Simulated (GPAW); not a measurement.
# How much light BeTe reflects

BeTe in the cubic space group F4̄3m; a = 5.540 Å. GPAW computed the response with PBE, with local fields in the random-phase approximation (RPA), on a mesh of 16 × 16 × 16 k-points, with Lorentzian lines of 0.20 eV full width, widened afterwards by a Gaussian of 0.37 eV to dampen the ripples of the k-mesh. The curve follows from the dielectric function.

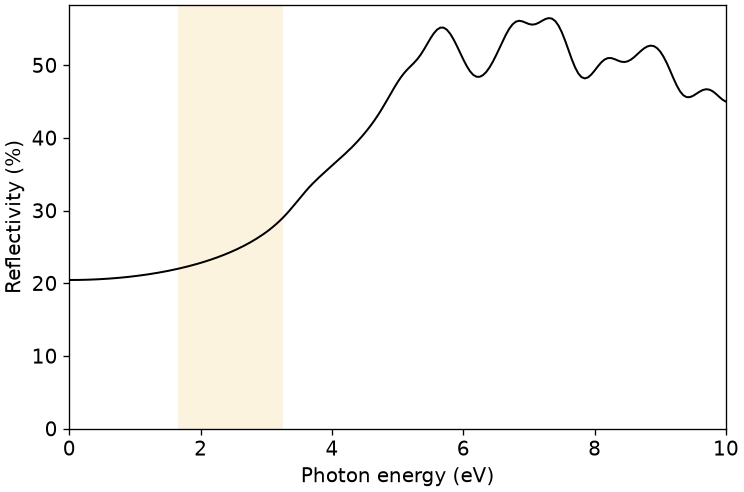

At normal incidence a surface in air reflects 22.8 % of light of 2.0 eV. Visible light is shaded.

Weak waves in the curves can still stem from the k-mesh. Excitons, which would raise the index near the gap, are left out. The smallest gap of all, 1.86 eV on the mesh, is indirect; the weak absorption that sets in there needs phonons and is missing here. Since PBE tends to underestimate gaps, a measured index is probably lower. Spin–orbit coupling, sizeable for Te, isn't included.

Measured cost of this study's runs, whether or not they are used above (GPAW, PBE, BeTe, 2 atoms, cutoff 400 eV), all on 1 thread of Arm Neoverse V2, shared host:

| run | k-mesh | local-field cutoff | wall time |
| --- | --- | --- | --- |
| SCF | 7×7×7 | – | 2.9 s |
| states at fixed density | 16×16×16 | – | 56 s |
| dielectric function | 16×16×16 | 50 eV | 6.2 s |

Each time is that of one step. Some steps read the files of earlier runs, which need not all be listed here.
